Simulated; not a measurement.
# Al (slab): what the fields show

Input

```
crystal:
  lattice:
    - [2.862339966, 0.0, 0.0]
    - [-1.431169983, 2.4788591248, 0.0]
    - [0.0, 0.0, 24.3483631827]
  atoms:
    - { symbol: Al, position: [0.6666666667, 0.3333333333, 0.3080289194] }
    - { symbol: Al, position: [0.3333333333, 0.6666666667, 0.4040144597] }
    - { symbol: Al, position: [0.0, 0.0, 0.5] }
    - { symbol: Al, position: [0.6666666667, 0.3333333333, 0.5959855403] }
    - { symbol: Al, position: [0.3333333333, 0.6666666667, 0.6919710806] }
hamiltonian:
  xc: pbe
  pseudopotentials: { kind: paw }
kpoints:
  mp_grid: { grid: [11, 11, 1] }
scf:
  occupations: { method: fermi_dirac, width: 0.05 }
output:
  forces: true
  eigenvalues: true
  write_density: true
  write_potential: true
  elf: true
  volumetric_format: npy
efield:
  axis: 3
  dipole_correction: true
  ramp_width: 0.04
```

Launched as:

```sh
dft run input.yaml --threads 4 --pin off --max-ram 11264MiB --backend cpu --events-out ev --progress --plain --runs-dir out
```

Computed with Kohn-Sham DFT of a periodic cell, PBE, built-in PAW.

The density is the valence pseudo-density of a PAW calculation; it isn't the true density close to the nuclei.

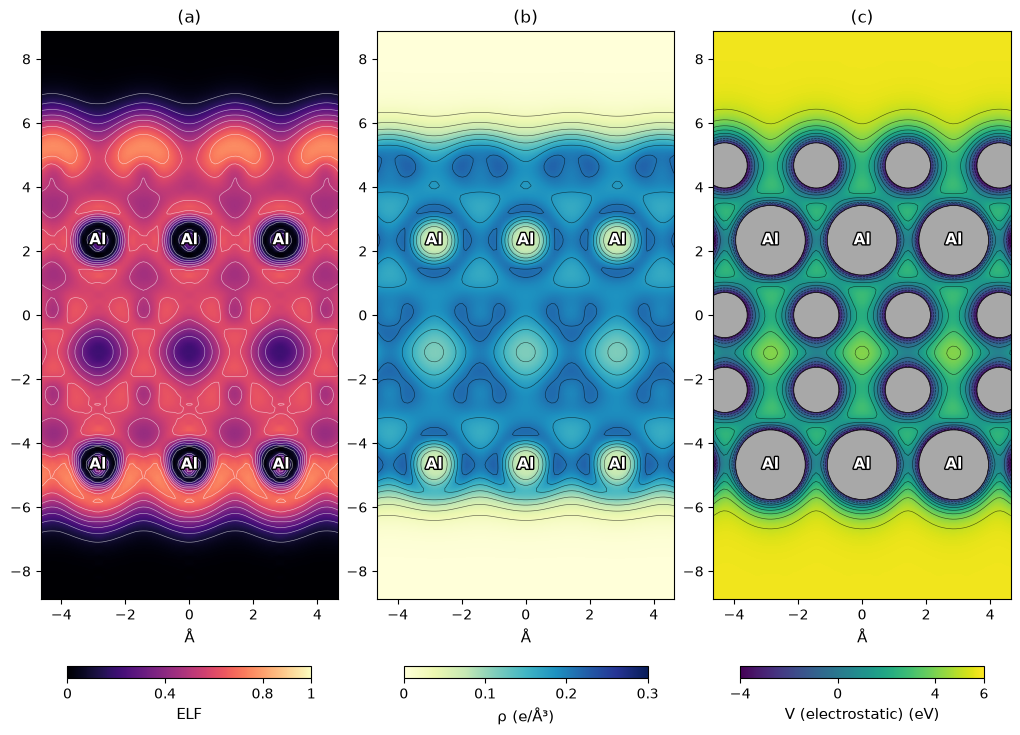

Figure 1. (a) ELF; (b) valence electron density; (c) electrostatic potential (local pseudopotential plus Hartree) felt by an electron on the (010) plane of the calculation cell, a cut from vacuum to vacuum. Grey discs cover the atomic cores in the potential map.

Q: What does the map show?

A:
- The plane passes through Al nuclei.
- Atoms just off the plane (Al, 0.8 Å away) can leave unmarked features too.
- Al–Al (2.86 Å): the density is about 0.21 e/Å³ at the midpoint; the ELF peaks at about 0.70 between the atoms.
- The density dies away to nearly zero in the vacuum.
- Outside the cores the potential energy rises away from the atoms and is highest in the vacuum; its zero is arbitrary.

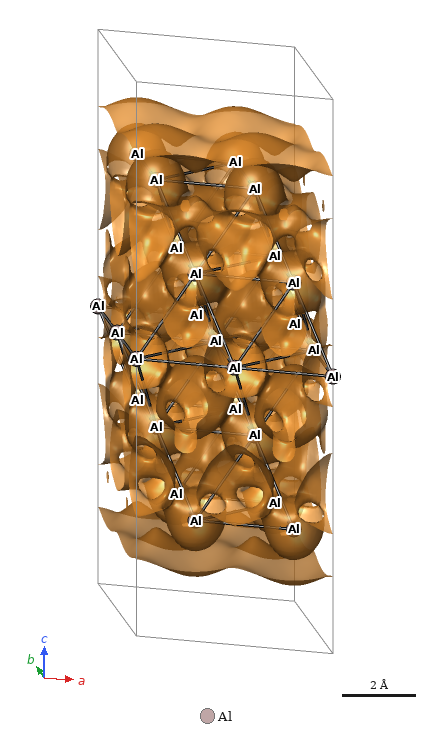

Figure 2. Isosurface of the electron localisation function at 0.55 (orange), seen slightly off an axis. Core shells and regions of very low density are left out. Sticks mark near contacts.

Q: Describe the localisation domains.

A: At this value the surface marks out sheets that run through the cell in two directions, counted in one cell of 5 atoms. Counts are for one cell; the picture repeats the cell along the surface. There are no localised bonds or lone pairs at this value.

Q: Does the calculation make it a metal, or give it a gap?

A: It is gapless in this calculation (a metal or semimetal).

The run behind this (5 atoms in its input) took 1.4 s of wall time on 4 threads of Intel Xeon Platinum 8259CL (Skylake/Cascade Lake), with a peak memory of 0.46 GiB. The host was shared, so the time is rough. The program was a development build.
